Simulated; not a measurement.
Single-point calculation of CH$_{3}$OSi (charge +1)

The run: single-point calculation of CH$_{3}$OSi, charge +1. Method and program: RKS B3LYP-D4/def2-TZVPP.

The geometry is a minimum found at another level. The geometry comes from this level: PBE0-D4/def2-TZVP.

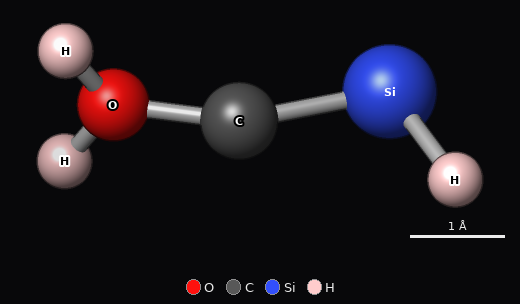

Figure 1. The structure as given in the input (ball-and-stick view, seen at a tilt).

Input file:
```yaml
crystal:
  periodic: [false, false, false]
  atoms:
    - {symbol: O, position_ang: [-0.390683, -0.138192, -1.089199]}
    - {symbol: C, position_ang: [0.066954, 0.016468, 0.181475]}
    - {symbol: Si, position_ang: [0.388485, 0.880258, 1.568375]}
    - {symbol: H, position_ang: [0.222844, -0.109868, -1.852492]}
    - {symbol: H, position_ang: [-1.286392, -0.495532, -1.261990]}
    - {symbol: H, position_ang: [0.998792, -0.153134, 2.453831]}
basis:
  gaussian: {orbitals: def2-TZVPP}
total_charge: 1
hamiltonian: {xc: {name: B3LYP}, dispersion: d4}
```

Hardware: 2 threads of Arm Neoverse V2, 23 GiB of memory available, shared host.

Launched with:
```bash
dft run in.yaml --threads 2 --pin off --events-out ev --progress --plain --max-ram 4352MiB
```

Output:
```
Functional definition: B3LYP
  name "B3LYP"
  cite "Stephens, Devlin, Chabalowski & Frisch, J. Phys. Chem. 98, 11623 (1994) doi:10.1021/j100096a001"
  cite "Becke, Phys. Rev. A 38, 3098 (1988) doi:10.1103/PhysRevA.38.3098"
  cite "Lee, Yang & Parr, Phys. Rev. B 37, 785 (1988) doi:10.1103/PhysRevB.37.785"
  cite "Vosko, Wilk & Nusair, Can. J. Phys. 58, 1200 (1980) doi:10.1139/p80-159"
  parameter a0 = 0.2
  parameter ax = 0.72
  parameter ac = 0.81
  exchange = (1 - a0 - ax)*slater_x + ax*b88_x + a0*exact_x
  correlation = (1 - ac)*vwn_rpa_c + ac*lyp_c
799 factors; their error is unknown
mean field evaluation 1: about -10971.4822 eV, gradient 1.1e2 eV
mean field evaluation 2: about -10844.5989 eV, gradient 2.3e2 eV
mean field evaluation 4: about -10999.0457 eV, gradient 1.9e1 eV
mean field evaluation 8: about -10999.6319 eV, gradient 7.5e-2 eV
mean field evaluation 16: about -10999.6477 eV, gradient 1.3e-5 eV
mean field -10999.64767510 eV, -404.2295962309 hartree, gradient 1.3e-5 eV, S^2 0.000000; 0 other end points of the search recorded, 0 dependent functions left out
reference -10999.64789154 eV, -404.2296041851 hartree; 15, 15 occupied and 131, 131 virtual orbitals, 799 factors
Total energy: -10999.76867474 eV, -404.2340428858 hartree
```

Key numbers:

| quantity | value |
| --- | --- |
| outcome | converged |
| total energy | −10999.7687 eV |
| mean-field energy | −10999.6479 eV |
| dispersion energy | −0.1208 eV |
| SCF solution under orbital rotations | stable |
| wall time | 1.2 s (CPU time 2.3 s) |
| peak memory | 0.21 GiB |
